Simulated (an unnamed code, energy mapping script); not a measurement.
# MnS2 monolayer: J from the energies of magnetic orders, part 2 of 3

Wanted: the magnetic order of MnS2 monolayer, its couplings and an estimate of its ordering temperature, by PBE+U with a computed U.

PBE with U on Mn d by linear response, ortho-atomic projectors; plane waves, U on orthogonalised atomic orbitals unless named otherwise, collinear spin, no spin–orbit coupling.

So far. Step 4 (Parallel start in cell A (6 atoms)): The run ends ferromagnetic.

## 5. Compensated +− start in cell A (6 atoms)

Level of this step: PBE with U = 5.11 eV on Mn d, ortho-atomic projectors (unnamed code).

This order reverses 4 of the 6 neighbours at 3.36 Å, 4 of the 6 neighbours at 5.82 Å and 0 of the 6 neighbours at 6.72 Å, counted for an average magnetic atom.

The input, input.yaml:

```yaml
crystal:
  lattice:
    - [3.362157862, 0.0, 0.0]
    - [-3.362157862, 5.82342824, 0.0]
    - [0.0, 0.0, 17.614128]
  atoms:
    - { symbol: Mn, position: [0.0, 0.0, 0.5], spin: 4.5 }
    - { symbol: Mn, position: [0.0, 0.5, 0.5], spin: -4.5 }
    - { symbol: S, position: [0.333333333, 0.333333334, 0.574205] }
    - { symbol: S, position: [0.333333333, 0.833333333, 0.574205] }
    - { symbol: S, position: [0.666666667, 0.166666666, 0.425795] }
    - { symbol: S, position: [0.666666667, 0.666666667, 0.425795] }
magnetization:
  spin_polarized: true
kpoints:
  mp_grid: { grid: [10, 5, 1] }
hamiltonian:
  xc: pbe
  hubbard:
    sites:
      - { species: Mn, l: d, u_eff: 5.11 }
      - { site: 0, l: d, u_eff: 5.11, starting_ns: [{ spin: up, occupation_matrix: mn1_major }, { spin: down, occupation_matrix: mn1_minor }] }
      - { site: 1, l: d, u_eff: 5.11, starting_ns: [{ spin: up, occupation_matrix: mn1_minor }, { spin: down, occupation_matrix: mn1_major }] }
    projectors: ortho-atomic
    occupation_matrices:
      mn1_major:
        matrix:
          - [0.992, 0.0, 0.0, 0.0, 0.0]
          - [0.0, 0.874, 0.0, 0.0, -0.082]
          - [0.0, 0.0, 0.874, -0.082, 0.0]
          - [0.0, 0.0, -0.082, 0.937, 0.0]
          - [0.0, -0.082, 0.0, 0.0, 0.937]
      mn1_minor:
        matrix:
          - [0.054, 0.0, 0.0, 0.0, 0.0]
          - [0.0, 0.232, 0.0, 0.0, 0.124]
          - [0.0, 0.0, 0.232, 0.124, 0.0]
          - [0.0, 0.0, 0.124, 0.148, 0.0]
          - [0.0, 0.124, 0.0, 0.0, 0.148]
scf:
  occupations: { method: fermi_dirac, width: 0.05 }
output:
  eigenvalues: true
```

Launch:

```sh
dft run input.yaml --threads 4 --pin off --max-ram 8192MiB --backend cpu --events-out ev --progress --plain --runs-dir out
```

Numbers of over 12 decimals in the logs are rounded to 6 here.

What it wrote:

```text
[...]
Crystal: 6 atoms, lattice volume = 344.872 Å³
Basis set: ecut = 420 eV, 6743 PW (Γ)
Bands: 38, of which v1, the nominal top of the filled ones, is band 27 counted from 1 (26 counted from 0)
Symmetry: 4 space group operations
[...]
k-points: 18 of 50
[...]
Starting moments: Σ|m| = 9 μB on 2 of 6 sites
[...]
SCF iter  17: F=-11403.310794 eV  HF=-11403.310794 eV  |F-HF|=2.89e-9  |Δ(HF+E_count)|=   1.01e-8  Δρ=5.77e-7 (↑5.77e-7 ↓4.12e-7)  dr2=3.45e-9  dr2_m=3.39e-10  M=-0.000 μB ∫|m|=8.649 μB  ethr=1.85e-10  ⟨swp⟩=13.5  Hψ=5382  notcnv=0
SCF 1 converged in 17 iterations: F = -11403.310794 eV  dr2 = 3.45e-9
[...]
SCF converged after 17 iterations
Magnetization: -0.0000 μB (27.0000 up, 27.0000 down)
Absolute magnetization: 8.6451 μB (∫|ρ↑−ρ↓|, with the PAW one-centre terms)
[...]
Per-site moments (μB) at R_I (Å): [(3.439535, 0.965323), (-3.439537, 0.965323), (0.092792, 0.965323), (-0.092792, 0.965323), (-0.092792, 0.965323), (0.092792, 0.965323)]
Free energy (F): -11403.310794 eV
[...]
Internal energy: -11403.300861 eV  (E = F + TS)
E sigma→0 (E₀):  -11403.305827 eV
Entropy (-TS):   -0.009933 eV (-1.655 meV/atom)
Fermi energy:    -1.470052 eV
[...]
--- Specified on-site occupations, and those of the state reported ---
  electrons in the specified blocks: 10.8560 specified, 10.8929 found
[...]
--- Band table (eV; the first three rows and the last of 36) ---
  k-point 0 ↑: bands = [... 23 lower, -3.3601, -2.6467, -1.4746, -1.4668, -0.4142, -0.2548, 0.8087, 1.8182, ... 7 higher]
  k-point 1 ↑: bands = [... 23 lower, -3.1184, -2.4680, -2.0923, -1.7066, -0.5339, -0.2649, 0.8086, 1.8363, ... 7 higher]
  k-point 2 ↑: bands = [... 23 lower, -2.7172, -2.6881, -2.2020, -2.1736, -1.1543, -0.0754, 0.8022, 1.5562, ... 7 higher]
  k-point 17 ↓: bands = [... 23 lower, -3.9731, -3.9107, -3.1371, -3.1213, -1.2567, -0.5001, 1.0643, 1.6052, ... 7 higher]
Occupation matrices written to <dir>
```

The job ended after 10 s (4 threads of Arm Neoverse V2, shared host; peak memory 0.99 GiB; 39 s of CPU time).

Spin moment in the sphere by atom:

```tsv
atom	spin moment in the sphere (μB)
Mn1	3.44
Mn2	-3.44
S3	0.09
S4	-0.09
S5	-0.09
S6	0.09
```

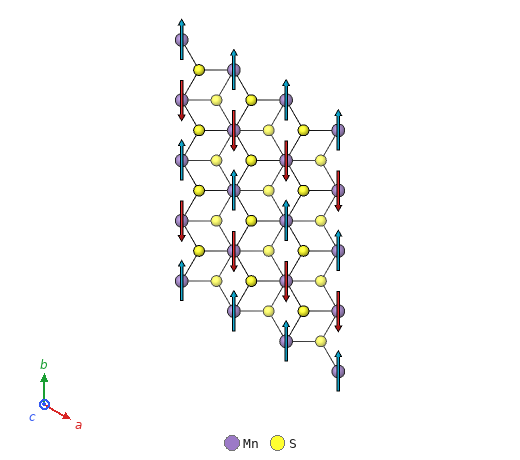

Spin moment in the sphere as arrows, the longest 3.44 μB. Up and down stand for the sign. Arrows give size and sign along the axis of quantisation, drawn up and down the page. The two directions have two colours. 3×2×1 cells are drawn. Some periodic images of atoms are drawn too.

The run ends antiferromagnetic, 99.01 meV a magnetic atom above the parallel order of its cell (energies taken at zero occupation width, not the printed F).

## 6. Run 3 (parallel; cell B, 9 atoms)

The parallel order again, as the reference for this cell.

The input, input.yaml:

```yaml
crystal:
  lattice:
    - [0.0, 5.82342824, 0.0]
    - [-5.043236793, 8.73514236, 0.0]
    - [0.0, 0.0, 17.614128]
  atoms:
    - { symbol: Mn, position: [0.0, 0.0, 0.5], spin: 4.5 }
    - { symbol: Mn, position: [0.0, 0.333333333, 0.5], spin: 4.5 }
    - { symbol: Mn, position: [0.0, 0.666666667, 0.5], spin: 4.5 }
    - { symbol: S, position: [0.333333333, 0.0, 0.574205] }
    - { symbol: S, position: [0.333333333, 0.333333334, 0.574205] }
    - { symbol: S, position: [0.333333333, 0.666666667, 0.574205] }
    - { symbol: S, position: [0.666666667, 0.666666666, 0.425795] }
    - { symbol: S, position: [0.666666667, 0.0, 0.425795] }
    - { symbol: S, position: [0.666666667, 0.333333333, 0.425795] }
magnetization:
  spin_polarized: true
kpoints:
  mp_grid: { grid: [9, 9, 1] }
hamiltonian:
  xc: pbe
  hubbard:
    sites:
      - { species: Mn, l: d, u_eff: 5.11 }
      - { site: 0, l: d, u_eff: 5.11, starting_ns: [{ spin: up, occupation_matrix: mn1_major }, { spin: down, occupation_matrix: mn1_minor }] }
      - { site: 1, l: d, u_eff: 5.11, starting_ns: [{ spin: up, occupation_matrix: mn1_major }, { spin: down, occupation_matrix: mn1_minor }] }
      - { site: 2, l: d, u_eff: 5.11, starting_ns: [{ spin: up, occupation_matrix: mn1_major }, { spin: down, occupation_matrix: mn1_minor }] }
    projectors: ortho-atomic
    occupation_matrices:
      mn1_major:
        matrix:
          - [0.992, 0.0, 0.0, 0.0, 0.0]
          - [0.0, 0.874, 0.0, 0.0, -0.082]
          - [0.0, 0.0, 0.874, -0.082, 0.0]
          - [0.0, 0.0, -0.082, 0.937, 0.0]
          - [0.0, -0.082, 0.0, 0.0, 0.937]
      mn1_minor:
        matrix:
          - [0.054, 0.0, 0.0, 0.0, 0.0]
          - [0.0, 0.232, 0.0, 0.0, 0.124]
          - [0.0, 0.0, 0.232, 0.124, 0.0]
          - [0.0, 0.0, 0.124, 0.148, 0.0]
          - [0.0, 0.124, 0.0, 0.0, 0.148]
scf:
  occupations: { method: fermi_dirac, width: 0.05 }
output:
  eigenvalues: true
```

What it wrote:

```text
[...]
Crystal: 9 atoms, lattice volume = 517.308 Å³
Basis set: ecut = 420 eV, 10127 PW (Γ)
Bands: 57, of which v1, the nominal top of the filled ones, is band 41 counted from 1 (40 counted from 0)
Symmetry: 36 space group operations
[...]
k-points: 12 of 81
[...]
Starting moments: Σ|m| = 13.5 μB on 3 of 9 sites
[...]
k-point 1 ↑: bands = [... 37 lower, -4.2711, -4.0094, -3.8713, -3.6749, -3.5741, -2.3732, -1.4827, -1.3235, ... 12 higher]
  k-point 2 ↑: bands = [... 37 lower, -4.3263, -3.9767, -3.7147, -3.3815, -3.0677, -2.2052, -2.0113, -1.5929, ... 12 higher]
  k-point 11 ↓: bands = [... 37 lower, 0.7631, 0.7631, 1.6772, 1.6772, 1.6772, 1.7521, 1.7521, 1.7521, ... 12 higher]
Occupation matrices written to <dir>
[key lines of the parts left out:]
SCF converged after 15 iterations
Magnetization: 9.0001 μB (45.0001 up, 35.9999 down)
Free energy (F): -17105.269262 eV
Fermi energy:    -1.322306 eV
```

Run time: 19 s. Hardware: 4 threads; peak memory 1.5 GiB; 72 s of CPU time.

The run ends ferromagnetic. For each magnetic atom its energy differs from the parallel run of the first cell by -2.15 meV, an error that one common reference would have brought in.

## 7. Run 4 (uncompensated ++−; cell B, 9 atoms)

This order reverses 4 of the 6 neighbours at 3.36 Å, 0 of the 6 neighbours at 5.82 Å and 4 of the 6 neighbours at 6.72 Å, counted for an average magnetic atom.

input.yaml: that of step 6 with these lines changed.

```diff
@@ -8,3 +8,3 @@
     - { symbol: Mn, position: [0.0, 0.333333333, 0.5], spin: 4.5 }
-    - { symbol: Mn, position: [0.0, 0.666666667, 0.5], spin: 4.5 }
+    - { symbol: Mn, position: [0.0, 0.666666667, 0.5], spin: -4.5 }
     - { symbol: S, position: [0.333333333, 0.0, 0.574205] }
@@ -26,3 +26,3 @@
       - { site: 1, l: d, u_eff: 5.11, starting_ns: [{ spin: up, occupation_matrix: mn1_major }, { spin: down, occupation_matrix: mn1_minor }] }
-      - { site: 2, l: d, u_eff: 5.11, starting_ns: [{ spin: up, occupation_matrix: mn1_major }, { spin: down, occupation_matrix: mn1_minor }] }
+      - { site: 2, l: d, u_eff: 5.11, starting_ns: [{ spin: up, occupation_matrix: mn1_minor }, { spin: down, occupation_matrix: mn1_major }] }
     projectors: ortho-atomic
```

What it wrote:

```text
[...]
Crystal: 9 atoms, lattice volume = 517.308 Å³
Basis set: ecut = 420 eV, 10127 PW (Γ)
Bands: 57, of which v1, the nominal top of the filled ones, is band 41 counted from 1 (40 counted from 0)
Symmetry: 12 space group operations
[...]
k-points: 12 of 81
[...]
Starting moments: Σ|m| = 13.5 μB on 3 of 9 sites
[...]
k-point 1 ↑: bands = [... 37 lower, -3.6979, -3.6477, -2.5069, -1.6792, -1.5067, -1.0487, -0.9849, -0.4163, ... 12 higher]
  k-point 2 ↑: bands = [... 37 lower, -3.5468, -3.2637, -2.3249, -2.2866, -1.8180, -1.1429, -0.8974, -0.5222, ... 12 higher]
  k-point 11 ↓: bands = [... 37 lower, -2.7378, -2.6642, -0.7582, -0.7582, 1.0607, 1.3714, 1.3714, 1.5942, ... 12 higher]
Occupation matrices written to <dir>
[key lines of the parts left out:]
SCF converged after 16 iterations
Magnetization: 3.0010 μB (42.0005 up, 38.9995 down)
Free energy (F): -17105.027747 eV
Fermi energy:    -1.343553 eV
```

The job ended after 18 s (4 threads; peak memory 1.6 GiB).

The run ends ferrimagnetic, 78.79 meV a magnetic atom above the parallel order of its cell (energies taken at zero occupation width, not the printed F).

## 8. Parallel start in cell C (9 atoms)

A new cell needs its own zero of energy.

This run holds the same structure in another cell (a 5.823 → 3.362 Å, γ 30.0 → 120.0°).

The input, input.yaml:

```yaml
crystal:
  lattice:
    - [3.362157862, 0.0, 0.0]
    - [-5.043236793, 8.73514236, 0.0]
    - [0.0, 0.0, 17.614128]
  atoms:
    - { symbol: Mn, position: [0.0, 0.0, 0.5], spin: 4.5 }
    - { symbol: Mn, position: [0.0, 0.333333333, 0.5], spin: 4.5 }
    - { symbol: Mn, position: [0.0, 0.666666667, 0.5], spin: 4.5 }
    - { symbol: S, position: [0.333333333, 0.222222222, 0.574205] }
    - { symbol: S, position: [0.333333333, 0.555555556, 0.574205] }
    - { symbol: S, position: [0.333333333, 0.888888889, 0.574205] }
    - { symbol: S, position: [0.666666667, 0.111111111, 0.425795] }
    - { symbol: S, position: [0.666666667, 0.444444444, 0.425795] }
    - { symbol: S, position: [0.666666667, 0.777777778, 0.425795] }
magnetization:
  spin_polarized: true
kpoints:
  mp_grid: { grid: [9, 3, 1] }
hamiltonian:
  xc: pbe
  hubbard:
    sites:
      - { species: Mn, l: d, u_eff: 5.11 }
      - { site: 0, l: d, u_eff: 5.11, starting_ns: [{ spin: up, occupation_matrix: mn1_major }, { spin: down, occupation_matrix: mn1_minor }] }
      - { site: 1, l: d, u_eff: 5.11, starting_ns: [{ spin: up, occupation_matrix: mn1_major }, { spin: down, occupation_matrix: mn1_minor }] }
      - { site: 2, l: d, u_eff: 5.11, starting_ns: [{ spin: up, occupation_matrix: mn1_major }, { spin: down, occupation_matrix: mn1_minor }] }
    projectors: ortho-atomic
    occupation_matrices:
      mn1_major:
        matrix:
          - [0.992, 0.0, 0.0, 0.0, 0.0]
          - [0.0, 0.874, 0.0, 0.0, -0.082]
          - [0.0, 0.0, 0.874, -0.082, 0.0]
          - [0.0, 0.0, -0.082, 0.937, 0.0]
          - [0.0, -0.082, 0.0, 0.0, 0.937]
      mn1_minor:
        matrix:
          - [0.054, 0.0, 0.0, 0.0, 0.0]
          - [0.0, 0.232, 0.0, 0.0, 0.124]
          - [0.0, 0.0, 0.232, 0.124, 0.0]
          - [0.0, 0.0, 0.124, 0.148, 0.0]
          - [0.0, 0.124, 0.0, 0.0, 0.148]
scf:
  occupations: { method: fermi_dirac, width: 0.05 }
output:
  eigenvalues: true
```

What it wrote:

```text
[...]
Crystal: 9 atoms, lattice volume = 517.308 Å³
Basis set: ecut = 420 eV, 10135 PW (Γ)
Bands: 57, of which v1, the nominal top of the filled ones, is band 41 counted from 1 (40 counted from 0)
Symmetry: 12 space group operations
[...]
k-points: 10 of 27
[...]
Starting moments: Σ|m| = 13.5 μB on 3 of 9 sites
[...]
k-point 1 ↑: bands = [... 37 lower, -3.2771, -3.1439, -3.0852, -2.2627, -2.1245, -1.9681, -1.8674, -1.4383, ... 12 higher]
  k-point 2 ↑: bands = [... 37 lower, -3.6116, -3.4392, -3.0364, -2.9059, -2.2627, -2.2046, -1.8674, -1.4383, ... 12 higher]
  k-point 9 ↓: bands = [... 37 lower, 0.9493, 1.1095, 1.3939, 1.3939, 1.5574, 1.7723, 1.9237, 1.9237, ... 12 higher]
Occupation matrices written to <dir>
[key lines of the parts left out:]
SCF converged after 13 iterations
Magnetization: 9.0004 μB (45.0002 up, 35.9998 down)
Free energy (F): -17105.267833 eV
Fermi energy:    -1.330809 eV
```

Wall time 13 s (4 threads); peak memory 1.4 GiB.

The run ends ferromagnetic. For each magnetic atom its energy differs from the parallel run of the first cell by -1.06 meV, an error that one common reference would have brought in.

## 9. Uncompensated ++− start in cell C (9 atoms)

This order reverses 2.67 of the 6 neighbours at 3.36 Å, 4 of the 6 neighbours at 5.82 Å and 2.67 of the 6 neighbours at 6.72 Å, counted for an average magnetic atom.

input.yaml: that of step 8 with these lines changed.

```diff
@@ -8,3 +8,3 @@
     - { symbol: Mn, position: [0.0, 0.333333333, 0.5], spin: 4.5 }
-    - { symbol: Mn, position: [0.0, 0.666666667, 0.5], spin: 4.5 }
+    - { symbol: Mn, position: [0.0, 0.666666667, 0.5], spin: -4.5 }
     - { symbol: S, position: [0.333333333, 0.222222222, 0.574205] }
@@ -26,3 +26,3 @@
       - { site: 1, l: d, u_eff: 5.11, starting_ns: [{ spin: up, occupation_matrix: mn1_major }, { spin: down, occupation_matrix: mn1_minor }] }
-      - { site: 2, l: d, u_eff: 5.11, starting_ns: [{ spin: up, occupation_matrix: mn1_major }, { spin: down, occupation_matrix: mn1_minor }] }
+      - { site: 2, l: d, u_eff: 5.11, starting_ns: [{ spin: up, occupation_matrix: mn1_minor }, { spin: down, occupation_matrix: mn1_major }] }
     projectors: ortho-atomic
```

What it wrote:

```text
[...]
Crystal: 9 atoms, lattice volume = 517.308 Å³
Basis set: ecut = 420 eV, 10135 PW (Γ)
Bands: 57, of which v1, the nominal top of the filled ones, is band 41 counted from 1 (40 counted from 0)
Symmetry: 4 space group operations
[...]
k-points: 10 of 27
[...]
Starting moments: Σ|m| = 13.5 μB on 3 of 9 sites
[...]
k-point 1 ↑: bands = [... 37 lower, -2.3802, -2.2081, -2.1922, -2.0774, -1.6380, -1.0317, -0.5056, -0.2031, ... 12 higher]
  k-point 2 ↑: bands = [... 37 lower, -2.8529, -2.3922, -2.3591, -2.0816, -1.6226, -0.8654, -0.6310, -0.5525, ... 12 higher]
  k-point 9 ↓: bands = [... 37 lower, -3.4093, -2.8973, -0.8527, -0.6644, 1.1197, 1.2261, 1.3024, 1.4659, ... 12 higher]
Occupation matrices written to <dir>
[key lines of the parts left out:]
SCF converged after 18 iterations
Magnetization: 3.0026 μB (42.0013 up, 38.9987 down)
Free energy (F): -17105.082199 eV
Fermi energy:    -1.339684 eV
```

Elapsed: 16 s, on 4 threads; peak memory 1.4 GiB.

The run ends ferrimagnetic, 60.13 meV a magnetic atom above the parallel order of its cell (energies taken at zero occupation width, not the printed F).

## 10. Order 7: parallel, cell D of 12 atoms

A new cell needs its own zero of energy.

The input, input.yaml:

```yaml
crystal:
  lattice:
    - [3.362157862, 0.0, 0.0]
    - [-6.724315724, 11.64685648, 0.0]
    - [0.0, 0.0, 17.614128]
  atoms:
    - { symbol: Mn, position: [0.0, 0.0, 0.5], spin: 4.5 }
    - { symbol: Mn, position: [0.0, 0.25, 0.5], spin: 4.5 }
    - { symbol: Mn, position: [0.0, 0.5, 0.5], spin: 4.5 }
    - { symbol: Mn, position: [0.0, 0.75, 0.5], spin: 4.5 }
    - { symbol: S, position: [0.333333333, 0.166666667, 0.574205] }
    - { symbol: S, position: [0.333333333, 0.416666667, 0.574205] }
    - { symbol: S, position: [0.333333333, 0.666666667, 0.574205] }
    - { symbol: S, position: [0.333333333, 0.916666667, 0.574205] }
    - { symbol: S, position: [0.666666667, 0.083333333, 0.425795] }
    - { symbol: S, position: [0.666666667, 0.333333333, 0.425795] }
    - { symbol: S, position: [0.666666667, 0.583333333, 0.425795] }
    - { symbol: S, position: [0.666666667, 0.833333333, 0.425795] }
magnetization:
  spin_polarized: true
kpoints:
  mp_grid: { grid: [10, 5, 1] }
hamiltonian:
  xc: pbe
  hubbard:
    sites:
      - { species: Mn, l: d, u_eff: 5.11 }
      - { site: 0, l: d, u_eff: 5.11, starting_ns: [{ spin: up, occupation_matrix: mn1_major }, { spin: down, occupation_matrix: mn1_minor }] }
      - { site: 1, l: d, u_eff: 5.11, starting_ns: [{ spin: up, occupation_matrix: mn1_major }, { spin: down, occupation_matrix: mn1_minor }] }
      - { site: 2, l: d, u_eff: 5.11, starting_ns: [{ spin: up, occupation_matrix: mn1_major }, { spin: down, occupation_matrix: mn1_minor }] }
      - { site: 3, l: d, u_eff: 5.11, starting_ns: [{ spin: up, occupation_matrix: mn1_major }, { spin: down, occupation_matrix: mn1_minor }] }
    projectors: ortho-atomic
    occupation_matrices:
      mn1_major:
        matrix:
          - [0.992, 0.0, 0.0, 0.0, 0.0]
          - [0.0, 0.874, 0.0, 0.0, -0.082]
          - [0.0, 0.0, 0.874, -0.082, 0.0]
          - [0.0, 0.0, -0.082, 0.937, 0.0]
          - [0.0, -0.082, 0.0, 0.0, 0.937]
      mn1_minor:
        matrix:
          - [0.054, 0.0, 0.0, 0.0, 0.0]
          - [0.0, 0.232, 0.0, 0.0, 0.124]
          - [0.0, 0.0, 0.232, 0.124, 0.0]
          - [0.0, 0.0, 0.124, 0.148, 0.0]
          - [0.0, 0.124, 0.0, 0.0, 0.148]
scf:
  occupations: { method: fermi_dirac, width: 0.05 }
output:
  eigenvalues: true
```

What it wrote:

```text
[...]
Crystal: 12 atoms, lattice volume = 689.744 Å³
Basis set: ecut = 420 eV, 13507 PW (Γ)
Bands: 76, of which v1, the nominal top of the filled ones, is band 54 counted from 1 (53 counted from 0)
Symmetry: 16 space group operations
[...]
k-points: 18 of 50
[...]
Starting moments: Σ|m| = 18 μB on 4 of 12 sites
[...]
k-point 1 ↑: bands = [... 50 lower, -3.2867, -3.1584, -2.8559, -2.6890, -2.4465, -2.3981, -2.0430, -1.8416, ... 18 higher]
  k-point 2 ↑: bands = [... 50 lower, -3.1748, -2.9896, -2.9823, -2.7413, -2.3465, -2.2898, -2.0689, -1.7696, ... 18 higher]
  k-point 17 ↓: bands = [... 50 lower, 1.1571, 1.1571, 1.2808, 1.2808, 1.3976, 1.3976, 1.9214, 1.9214, ... 18 higher]
Occupation matrices written to <dir>
[key lines of the parts left out:]
SCF converged after 15 iterations
Magnetization: 12.0002 μB (60.0001 up, 47.9999 down)
Free energy (F): -22807.022910 eV
Fermi energy:    -1.311742 eV
```

The job ended after 39 s (4 threads; peak memory 2.6 GiB).

The run ends ferromagnetic. For each magnetic atom its energy differs from the parallel run of the first cell by -1.31 meV, an error that one common reference would have brought in.

[end of part 2 of 3]

[Logs and program files are shortened in this print: banners, set-up blocks, solver, clock and traceback lines can be left out without a mark of their own.]

[Logs are printed without paths, hosts, clocks, repeated set-up lines and the standing remarks that a program may print on its own settings, such as how far it seeks lower states.]

[Hosts, paths, dates, database ids (printed as entryN), source tags and the programs' standing remarks are cut or masked in the printed files.]

[Where a cell is said to come from a database of computed structures, the database is the Materials Project.]
